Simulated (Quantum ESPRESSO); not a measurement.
# Phonon dispersion of Pb by LDA and PBEsol

Lead (Pb), cubic, space group Fm3̄m (No. 225). Each set was computed in Quantum ESPRESSO at the lattice constants that its functional gives at zero pressure. Both runs share their settings: phonons by linear response on a 4 × 4 × 4 mesh of wavevectors (a plane-wave cutoff of 844 eV and 12 × 12 × 12 k-points).

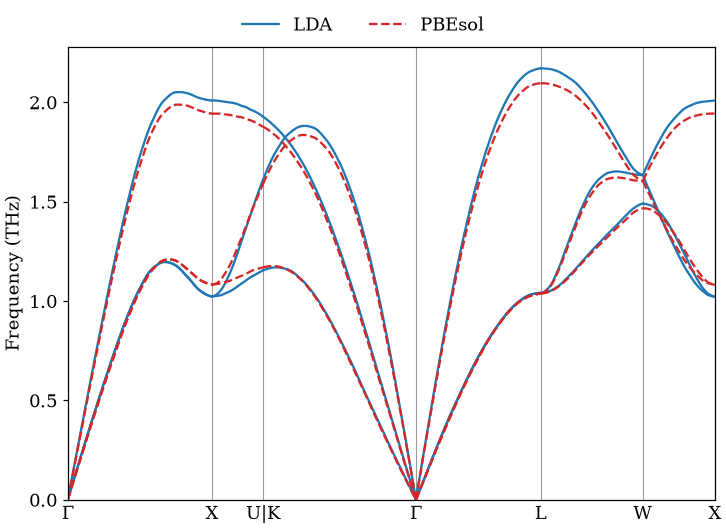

```
functional  lattice constants  highest frequency on the path
       LDA        a = 4.888 Å                       2.17 THz
    PBEsol        a = 4.944 Å                       2.10 THz
```

The larger the cell, the lower the top of the spectrum: from LDA to PBEsol the volume grows by 3.5 % and the highest frequency falls by 3.5 %. At X the lowest branch lies at 1.02 THz (LDA) and 1.08 THz (PBEsol).

Wall times in the study that this comes from, which may hold more runs than are used here (Pb, 1 atom, k-mesh 12×12×12, cutoff 62 Ry), on shared hosts:

| program | run | level | q-mesh | hardware | wall time |
| --- | --- | --- | --- | --- | --- |
| Quantum ESPRESSO's pw.x | SCF | LDA | – | 4 MPI ranks of Arm Neoverse V2 | 5 s |
| Quantum ESPRESSO's ph.x | phonons by linear response | LDA | 4×4×4 | 4 MPI ranks of Arm Neoverse V2 | 29 min |
| Quantum ESPRESSO's matdyn.x | phonon dispersion | LDA | 4×4×4 | 1 thread of Arm Neoverse V2 | 0.46 s |
| Quantum ESPRESSO's ph.x | phonons by linear response | PBEsol | 4×4×4 | 4 MPI ranks of Intel Xeon at 2.70GHz | 39 min |
| Quantum ESPRESSO's matdyn.x | phonon dispersion | PBEsol | 4×4×4 | 1 thread of Intel Xeon at 2.70GHz | 0.73 s |

Each time is that of one step. Some steps read the files of earlier runs, which need not all be listed here.

[This study's Quantum ESPRESSO runs used version 7.5.]
